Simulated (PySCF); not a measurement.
# H2CO (formaldehyde), step by step

We compute a saddle-point search (PBE0-D4/6-31+G**), then the harmonic vibrations, then the intrinsic reaction coordinate (PBE0-D4/6-31+G**), then a single-point energy (PBE0-D4/6-31+G**), then the energy (CCSD(T)/cc-pVDZ-F12), then the energy of H2CO (formaldehyde). The job is set up through a Python script.

The results are computed with PySCF 2.14.0.

**Experimental background.**

From NIST CCCBDB, for the gas: dipole moment 2.33 D.

The runs below are set against these values where they give the same quantity.

### Step 1. Starting point

The species is H2CO (4 atoms), meant as a singlet with charge 0. As SMILES, `C=O`. The run starts from this shape.

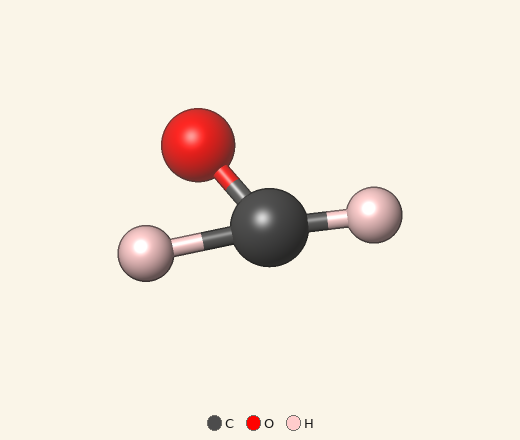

The structure, seen from a chosen angle (carbon dark grey, oxygen red, hydrogen pink).

### Step 2. A transition-state search at PBE0-D4/6-31+G(d,p) (density fitting with cc-pvdz-jkfit, Cartesian functions) (run 1)

calc.py

```python
# C=O
from pyscf import gto, dft
from pyscf.geomopt.geometric_solver import kernel as optimise

system = gto.M(
    atom=[
    ('C', (-0.002800, -0.002200, -0.003300)),
    ('O', (0.692000, 0.544400, 0.801300)),
    ('H', (-0.544800, 0.559700, -0.790500)),
    ('H', (0.597795, -0.779541, 0.894103)),
],
    cart=True,
    verbose=3,
    charge=0,
    max_memory=1860,
    basis='6-31+g**',
)

mf = dft.RKS(system)
mf.xc = 'pbe0'
mf = mf.density_fit(auxbasis='cc-pvdz-jkfit')
mf.disp = 'd4'
converged, mol_eq = optimise(mf, maxsteps=60, transition=True, hessian=True)
print('converged:', converged)
print(mol_eq.tostring())

mf.reset(mol_eq)
system = mol_eq
mf.kernel()
e_tot = mf.e_tot
print('Final energy', e_tot)
```

Command:

```sh
OMP_NUM_THREADS=1 python calc.py
```

The log of the run:

```text
converged SCF energy = -114.229999173368

WARN: DFTD4 does not support analytical Hessian, using finite difference.

WARN: Mole.unit (angstrom) is changed to Bohr

[... 44 lines left out ...]
WARN: Mole.unit (angstrom) is changed to Bohr
[... 18 lines left out ...]
Note: Free energy does not include contribution from imaginary mode(s)
[... 7 lines left out ...]
Ground State Electronic Energy    : E0                        =  -114.22999917 au (    -71680.4067 kcal/mol)
[... 34 lines left out ...]
converged SCF energy = -114.234714987565
[... 59 lines left out ...]
converged SCF energy = -114.241174891776
[... 51 lines left out ...]
Converged! =D
[... 1 line left out ...]
converged: True
C          -0.03529170       -0.09006979       -0.02695864
O           0.72311307        0.49732644        0.84932726
H          -0.51675078        0.59986769       -0.75776196
H           0.60474159       -0.66020782        0.88757350
converged SCF energy = -114.241170055233
Final energy -114.2411700552332
```

It took 85 s on 1 thread of Intel Xeon at 2.50GHz (Skylake/Cascade Lake), shared host; peak memory 0.55 GiB.

Step by step:

| step | energy from the first frame kept (eV) | largest force (eV/Å) |
| --- | --- | --- |
| 0 | 0.0000 | 7.6746 |
| 1 | -0.0592 | 6.1842 |
| 2 | -0.1283 | 4.3733 |
| 3 | -0.2062 | 2.6526 |
| 4 | -0.2860 | 1.1422 |
| 5 | -0.3041 | 0.1617 |
| 6 | -0.3040 | 0.0683 |
| 7 | -0.3040 | 0.0079 |

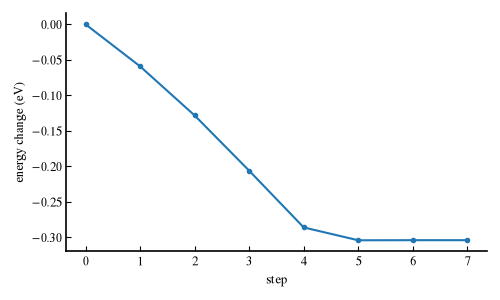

Energy along the run.

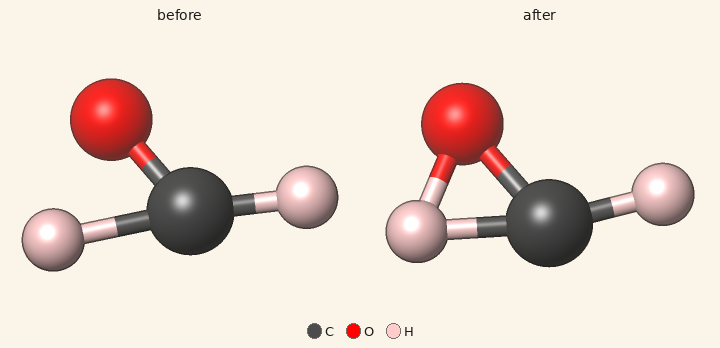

Before and after, at one scale.

After the run. Bond lengths: C1–O2 1.299 Å, C1–H3 1.114 Å, C1–H4 1.253 Å. Angles: O2–C1–H3 114.5°, O2–C1–H4 54.2°, H3–C1–H4 168.7°.

### Step 3. Vibrational wavenumbers at PBE0-D4/6-31+G(d,p) (density fitting with cc-pvdz-jkfit, Cartesian functions) (run 2)

job.py

```python
from pyscf import gto, dft, symm
from pyscf.hessian import thermo

system = gto.M(
    atom=[
    ('C', (-0.409441, -0.317017, -0.473098)),
    ('O', (0.348964, 0.270379, 0.403188)),
    ('H', (-0.890900, 0.372921, -1.203901)),
    ('H', (0.230593, -0.887155, 0.441435)),
],
    charge=0,
    max_memory=1860,
    basis='6-31+g**',
    spin=0,
    cart=True,
    verbose=3,
)

myscf = dft.RKS(system, xc='pbe0')
myscf = myscf.density_fit(auxbasis='cc-pvdz-jkfit')
myscf.disp = 'd4'
myscf.kernel()

etot = myscf.e_tot
print('E = %.10f Eh' % etot)
hess = myscf.Hessian().kernel()
modes = thermo.harmonic_analysis(system, hess)
thermo.dump_normal_mode(system, modes)
symm.geom.TOLERANCE = 1e-3  # for the symmetry number
th = thermo.thermo(myscf, modes['freq_au'], 800, 101325)
thermo.dump_thermo(system, th)
```

Command:

```sh
OMP_NUM_THREADS=1 python job.py
```

The log of the run:

```text
converged SCF energy = -114.241170055201
E = -114.2411700552 Eh

WARN: DFTD4 does not support analytical Hessian, using finite difference.

WARN: Mole.unit (angstrom) is changed to Bohr

Mode                                 0                   1                   2
Irrep
Freq [cm^-1]                    -2068.7393            759.6556           1334.9978
Reduced mass [au]                   1.1096              1.1324              1.4104
Force const [Dyne/A]               -2.7979              0.3850              1.4810
Char temp [K]                       0.0000           1092.9753           1920.7647
Normal mode                   x     y     z       x     y     z       x     y     z
       0   C                 0.05  0.00  0.06    0.08 -0.01 -0.06    0.05 -0.04  0.08
       1   O                -0.00  0.04 -0.01    0.01 -0.00 -0.01   -0.07 -0.00 -0.08
       2   H                -0.05 -0.16 -0.03   -0.52  0.07  0.40    0.41  0.58  0.42
       3   H                -0.50 -0.57 -0.54   -0.52  0.07  0.40    0.01 -0.08  0.02
Mode                                 3                   4                   5
Irrep
Freq [cm^-1]                     1468.0642           2676.6171           2929.8758
Reduced mass [au]                   4.3113              1.0289              1.1158
Force const [Dyne/A]                5.4746              4.3433              5.6432
Char temp [K]                    2112.2175           3851.0560           4215.4390
Normal mode                   x     y     z       x     y     z       x     y     z
       0   C                 0.10  0.14  0.11   -0.01 -0.00 -0.02    0.04 -0.06  0.06
       1   O                -0.08 -0.09 -0.08    0.01  0.03  0.00    0.00 -0.01  0.00
       2   H                -0.16 -0.29 -0.16   -0.18  0.26 -0.27   -0.37  0.54 -0.56
       3   H                 0.12  0.00  0.15    0.27 -0.72  0.46   -0.11  0.30 -0.20
temperature 800.0000 [K]
pressure 101325.00 [Pa]
Rotational constants [GHz] 259.93580 38.49627 33.53044
Symmetry number 1
Zero-point energy (ZPE) 0.02089 [Eh]   54844.058 [J/mol]
                           tot       elec      trans        rot        vib
Entropy [J/mol/K]       269.353      0.000    171.692     85.578     12.084
Cv [J/mol/K]             44.915      0.000     12.472     12.472     19.971
Cp [J/mol/K]             53.229      0.000     20.786     12.472     19.971
Internal energy [J/mol]                      9977.352   9977.352  61339.843
Internal energy [Eh]   -114.21021  -114.24117
Enthalpy [J/mol]                            16628.920   9977.352  61339.843
Enthalpy [Eh]          -114.20767
Gibbs free energy [J/mol]                  -120724.317 -58484.743  51672.630
Gibbs free energy [Eh] -114.28975
```

Run time: 38 s. Hardware: 1 thread of Intel Xeon at 2.50GHz (Skylake/Cascade Lake), shared host; peak memory 0.53 GiB.

### Step 4. A reaction path at PBE0-D4/6-31+G(d,p) (density fitting with cc-pvdz-jkfit, Cartesian functions, path step 0.2 bohr*amu^0.5) (run 3)

calc.py

```python
import numpy
from pyscf import gto, dft
from pyscf.hessian import thermo

mol = gto.M(
    atom=[
    ('C', (-0.035292, -0.090070, -0.026959)),
    ('O', (0.723113, 0.497326, 0.849327)),
    ('H', (-0.516751, 0.599868, -0.757762)),
    ('H', (0.604742, -0.660208, 0.887574)),
],
    charge=0,
    spin=0,
    verbose=0,
    max_memory=1860,
    basis='6-31+g**',
    cart=True,
)

mf = dft.RKS(mol)
mf.xc = 'pbe0'
mf = mf.density_fit(auxbasis='cc-pvdz-jkfit')
mf.disp = 'd4'
mf.kernel()
modes = thermo.harmonic_analysis(mol, mf.Hessian().kernel())
print('lowest modes (1/cm)', numpy.round(modes['freq_wavenumber'][:3], 1))
w = numpy.sqrt(mol.atom_mass_list(isotope_avg=True))[:, None]
mode = modes['norm_mode'][0] * w
mode /= numpy.linalg.norm(mode)
scanner = mf.nuc_grad_method().as_scanner()
x_ts, e_ts, ds = mol.atom_coords() * w, mf.e_tot, 0.2  # mass-weighted, bohr amu^1/2
path = []
for sign in (1, -1):
    x, e_old = x_ts + sign * ds * mode, e_ts
    for k in range(1, 13):
        e, g = scanner(mol.set_geom_(x / w, unit='bohr', inplace=False))
        if e > e_old:
            break
        path.append((sign * k * ds, e, x / w, g))
        d1 = -g / w / numpy.linalg.norm(g / w)
        g2 = scanner(mol.set_geom_((x + 0.5 * ds * d1) / w, unit='bohr', inplace=False))[1] / w  # midpoint rule
        x, e_old = x - ds * g2 / numpy.linalg.norm(g2), e
path.sort(key=lambda p: p[0])
print('s (bohr amu^1/2)   E - E(TS) (kcal/mol)')
for s, e, x, g in path:
    print('%7.2f %10.3f' % (s, (e - e_ts) * 627.5095))
for s, e, x, g in (path[0], path[-1]):
    print('end at s = %.2f' % s)
    print(mol.set_geom_(x, unit='bohr', inplace=False).tostring())
```

Command:

```sh
OMP_NUM_THREADS=1 python calc.py
```

The log of the run:

```text
lowest modes (1/cm) [   0. +2068.7j  759.6   +0.j  1335.    +0.j ]
s (bohr amu^1/2)   E - E(TS) (kcal/mol)
  -2.20    -85.123
  -2.00    -82.322
  -1.80    -77.430
  -1.60    -70.516
  -1.40    -61.755
  -1.20    -51.457
  -1.00    -40.106
  -0.80    -28.409
  -0.60    -17.346
  -0.40     -8.150
  -0.20     -2.081
   0.20     -1.886
   0.40     -6.693
   0.60    -12.844
   0.80    -19.011
   1.00    -24.407
   1.20    -28.614
   1.40    -31.011
end at s = -2.20
C           0.03042607       -0.08576000        0.05662279
O           0.71350195        0.54013351        0.82995478
H          -0.54911812        0.38347460       -0.76373803
H           0.00696842       -1.17414914        0.20524872
end at s = 1.40
C          -0.06250938       -0.08833807       -0.06214647
O           0.71416978        0.46687280        0.84284827
H          -0.44495020        0.74879659       -0.69010570
H           0.99939594       -0.34642463        1.34222467
```

Run time: 5 min. Hardware: 1 thread of Intel Xeon at 2.50GHz (Skylake/Cascade Lake), shared host; peak memory 0.53 GiB.

Steps, from the record of the run:

| step | energy from the first frame kept (eV) | largest force (eV/Å) |
| --- | --- | --- |
| 0 | 0.0000 | 0.7644 |
| 1 | 0.1214 | 1.8775 |
| 2 | 0.3336 | 2.9754 |
| 3 | 0.6334 | 3.9629 |
| 4 | 1.0133 | 4.7339 |
| 5 | 1.4599 | 5.2062 |
| 6 | 1.9521 | 5.3174 |
| 7 | 2.4593 | 5.0166 |
| 8 | 2.9391 | 4.2665 |
| 9 | 3.3378 | 3.0767 |
| 10 | 3.6010 | 1.5946 |
| 11 | 3.6095 | 1.3827 |
| 12 | 3.4010 | 2.2090 |
| 13 | 3.1343 | 2.4344 |
| 14 | 2.8669 | 2.2511 |
| 15 | 2.6329 | 1.8451 |
| 16 | 2.4504 | 1.4399 |
| 17 | 2.3465 | 1.7664 |

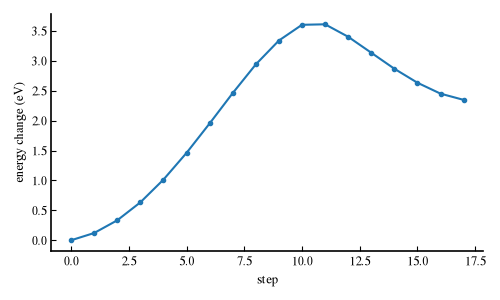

Energy along the run.

### Step 5. A single-point energy at PBE0-D4/6-31+G(d,p) (density fitting with cc-pvdz-jkfit, Cartesian functions) (run 4)

run.py

```python
from pyscf import gto, dft

mol = gto.Mole()
mol.atom = [
    ('C', (-0.002800, -0.002200, -0.003300)),
    ('O', (0.692000, 0.544400, 0.801300)),
    ('H', (-0.544800, 0.559700, -0.790500)),
    ('H', (-0.144300, -1.101900, -0.007500)),
]
mol.charge = 0
mol.spin = 0
mol.cart = True
mol.basis = '6-31+g**'
mol.max_memory = 1860
mol.verbose = 3
mol.build()

myscf = dft.RKS(mol, xc='pbe0')
myscf = myscf.density_fit(auxbasis='cc-pvdz-jkfit')
myscf.disp = 'd4'
myscf.kernel()

e_final = myscf.e_tot
print('E(%s) = %.9f' % ('PBE0', e_final))
```

Command:

```sh
OMP_NUM_THREADS=1 python run.py
```

The log of the run:

```text
converged SCF energy = -114.378054643709
E(PBE0) = -114.378054644
```

Wall time 7.2 s (1 thread of Intel Xeon at 2.50GHz (Skylake/Cascade Lake), shared host); peak memory 0.2 GiB.

### Step 6. A single-point energy at CCSD(T)/cc-pVDZ-F12 (sfX2C) (run 5)

calc.py

```python
from pyscf import gto, cc

mol = gto.M(
    atom=[
    ('C', (-0.035292, -0.090070, -0.026959)),
    ('O', (0.723113, 0.497326, 0.849327)),
    ('H', (-0.516751, 0.599868, -0.757762)),
    ('H', (0.604742, -0.660208, 0.887574)),
],
    verbose=4,
    max_memory=1860,
    spin=0,
    basis='cc-pvdz-f12',
)

myscf = mol.RHF()
myscf = myscf.sfx2c1e()
myscf.kernel()

mycc = cc.CCSD(myscf)
mycc.kernel()
e_t = mycc.ccsd_t()
e_tot = mycc.e_tot + e_t
print('E = %.10f Eh' % e_tot)
dip = myscf.dip_moment()
pop, q = myscf.mulliken_pop()
```

Command:

```sh
OMP_NUM_THREADS=1 python calc.py
```

The log of the run:

```text
PySCF version 2.14.0

[... 64 lines left out ...]
converged SCF energy = -113.816240489633
[... 11 lines left out ...]
Init t2, MP2 energy = -114.247671588575  E_corr(MP2) -0.431431098941349
[... 15 lines left out ...]
CCSD converged
[... 3 lines left out ...]
Dipole moment(X, Y, Z, Debye): -0.47232, -0.33805, -0.55029
[... 83 lines left out ...]
charge of    3H =      0.41728
```

Run time: 35 s. Hardware: 1 thread of Intel Xeon at 2.50GHz (Skylake/Cascade Lake), shared host; peak memory 0.37 GiB.

### Step 7. The energy at CCSD(T)/cc-pVDZ-F12 (sfX2C) (run 6)

run.py

```python
from pyscf import gto, cc

mol = gto.Mole()
mol.atom = [
    ('C', (-0.002800, -0.002200, -0.003300)),
    ('O', (0.692000, 0.544400, 0.801300)),
    ('H', (-0.544800, 0.559700, -0.790500)),
    ('H', (-0.144300, -1.101900, -0.007500)),
]
mol.basis = 'cc-pvdz-f12'
mol.verbose = 4
mol.max_memory = 1860
mol.build()

mf = mol.RHF()
mf = mf.x2c()
mf.kernel()

mycc = cc.CCSD(mf)
mycc.kernel()
e_t = mycc.ccsd_t()
etot = mycc.e_tot + e_t
print('E = %.10f Eh' % etot)
mf.analyze()
```

Command:

```sh
OMP_NUM_THREADS=1 python run.py
```

The log of the run:

```text
PySCF version 2.14.0

[... 100 lines left out ...]
MO #1   energy= -20.5932841333049  occ= 2
[... 10 lines left out ...]
MO #12  energy= 0.083919923268924  occ= 0
[... 10 lines left out ...]
MO #23  energy= 0.577358557776674  occ= 0
[... 10 lines left out ...]
MO #34  energy= 1.03183313904699   occ= 0
[... 10 lines left out ...]
MO #45  energy= 2.07594835497832   occ= 0
[... 10 lines left out ...]
MO #56  energy= 3.22639817123701   occ= 0
[... 10 lines left out ...]
MO #67  energy= 4.68906552537008   occ= 0
[... 10 lines left out ...]
MO #78  energy= 17.3917856273008   occ= 0
[... 85 lines left out ...]
Dipole moment(X, Y, Z, Debye): -1.63064, -1.28272, -1.88831
```

Run time: 32 s. Hardware: 1 thread of Intel Xeon at 2.50GHz (Skylake/Cascade Lake), shared host; peak memory 0.37 GiB.

### Step 8. Results

```
                                                         quantity                   value
                 run 1, PBE0-D4/6-31+G**: total energy at the end           -114.24117 Eh
                           run 1, PBE0-D4/6-31+G**: dipole moment                  0.46 D
                             run 1, PBE0-D4/6-31+G**: HOMO energy                -6.64 eV
                             run 1, PBE0-D4/6-31+G**: LUMO energy                -1.87 eV
                           run 1, PBE0-D4/6-31+G**: HOMO–LUMO gap                 4.77 eV
                       run 1, PBE0-D4/6-31+G**: dispersion energy            -1.80 kJ/mol
              run 2, PBE0-D4/6-31+G**: lowest harmonic wavenumber  2069i cm⁻¹ (imaginary)
             run 2, PBE0-D4/6-31+G**: highest harmonic wavenumber               2930 cm⁻¹
              run 3, PBE0-D4/6-31+G**: energy at the saddle point           -114.24117 Eh
                            run 4, PBE0-D4/6-31+G**: total energy           -114.37805 Eh
                           run 4, PBE0-D4/6-31+G**: dipole moment                  2.46 D
                             run 4, PBE0-D4/6-31+G**: HOMO energy                -7.85 eV
                             run 4, PBE0-D4/6-31+G**: LUMO energy                -1.33 eV
                           run 4, PBE0-D4/6-31+G**: HOMO–LUMO gap                 6.52 eV
                       run 4, PBE0-D4/6-31+G**: dispersion energy            -1.89 kJ/mol
                         run 5, CCSD(T)/cc-pVDZ-F12: total energy           -114.27519 Eh
 run 5, CCSD(T)/cc-pVDZ-F12: dipole moment (Hartree–Fock density)                  0.80 D
  run 5, CCSD(T)/cc-pVDZ-F12: HOMO energy (Hartree–Fock orbitals)               -10.06 eV
  run 5, CCSD(T)/cc-pVDZ-F12: LUMO energy (Hartree–Fock orbitals)                 1.66 eV
run 5, CCSD(T)/cc-pVDZ-F12: HOMO–LUMO gap (Hartree–Fock orbitals)                11.72 eV
                   run 5, CCSD(T)/cc-pVDZ-F12: correlation energy              -458.9 mEh
                       run 5, CCSD(T)/cc-pVDZ-F12: (T) correction              -19.34 mEh
                        run 5, CCSD(T)/cc-pVDZ-F12: T1 diagnostic                   0.021
                         run 6, CCSD(T)/cc-pVDZ-F12: total energy           -114.41339 Eh
 run 6, CCSD(T)/cc-pVDZ-F12: dipole moment (Hartree–Fock density)                  2.81 D
  run 6, CCSD(T)/cc-pVDZ-F12: HOMO energy (Hartree–Fock orbitals)               -12.00 eV
```

1 mode is imaginary (lowest 2069i cm⁻¹): a first-order saddle point, unless the integration grid spoils the Hessian. At PBE0-D4/6-31+G**: Experiment gives 2.33 D for the dipole moment (NIST CCCBDB), so the computed value is 0.13 D (6 %) too high. The T1 diagnostic (run 5, CCSD(T)/cc-pVDZ-F12) of 0.021 is above the customary mark for such species, so a single reference may not serve. The triples (run 5, CCSD(T)/cc-pVDZ-F12) make up 4.2 % of the correlation energy. The triples (run 6, CCSD(T)/cc-pVDZ-F12) make up 3.5 % of the correlation energy.
